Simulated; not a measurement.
# Electron bands of GaGeTe

GaGeTe (space group R3̄m, No. 166), with a = 4.072 Å and c = 36.015 Å. The bands below were computed with r²SCAN (a plane-wave cutoff of 500 eV and 6 × 6 × 6 k-points). Dots are the computed points. Zero is the top of the valence band.

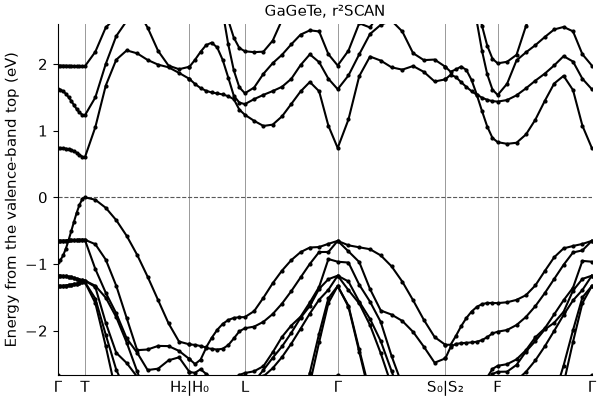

Both band edges lie at T on this path. The gap is 0.60 eV and direct on this path, to within 0.01 eV. The run leaves out spin–orbit coupling, which for Te splits and shifts bands noticeably.

The run (SCF and bands, r2SCAN, GaGeTe, 6 atoms, k-mesh 6×6×6, cutoff 500 eV) took 14 s on 1 × NVIDIA H100 80GB HBM3 (shared by up to 6 runs) with 3 threads of AMD EPYC 7R13 (Zen 3), shared host.
